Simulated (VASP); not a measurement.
# LaC₂: crystal structure

LaC₂ in the tetragonal space group I4/mmm; a = 3.890 Å and c = 6.528 Å. The picture shows the structure after relaxing cell and atoms with PBEsol in VASP.

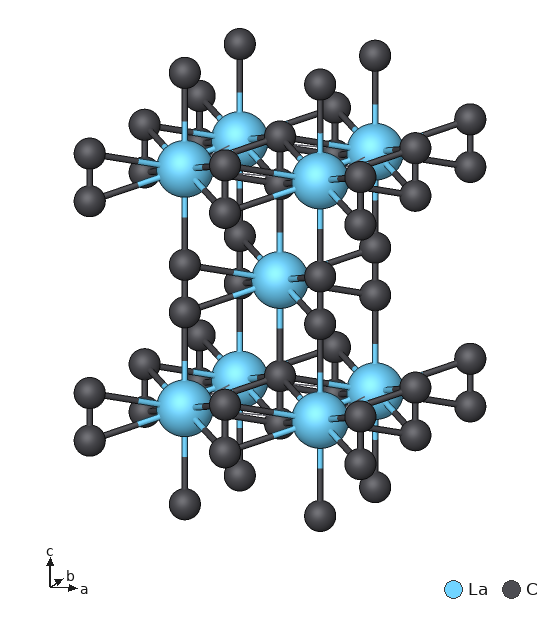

Atoms beyond the cell are drawn where they complete the neighbours of those inside.

Each La has ten C neighbours, two at 2.62 Å and eight at 2.83 Å. Each C is bound to one C and five La. Taken together, the bonds run through the whole crystal in three dimensions.

The conventional cell holds 2 formula units in 98.8 Å³, which makes a density of 5.48 g/cm³. The relaxed cell's volume is 2.9 % smaller than the measured one.

Cost of the run (VASP, relaxation (driven by ASE), PBEsol, LaC2, 3 atoms, k-mesh 11×11×11, cutoff 520 eV): 7.3 min of wall time on 4 MPI ranks of AMD EPYC 7R43 (Zen 3), shared host.
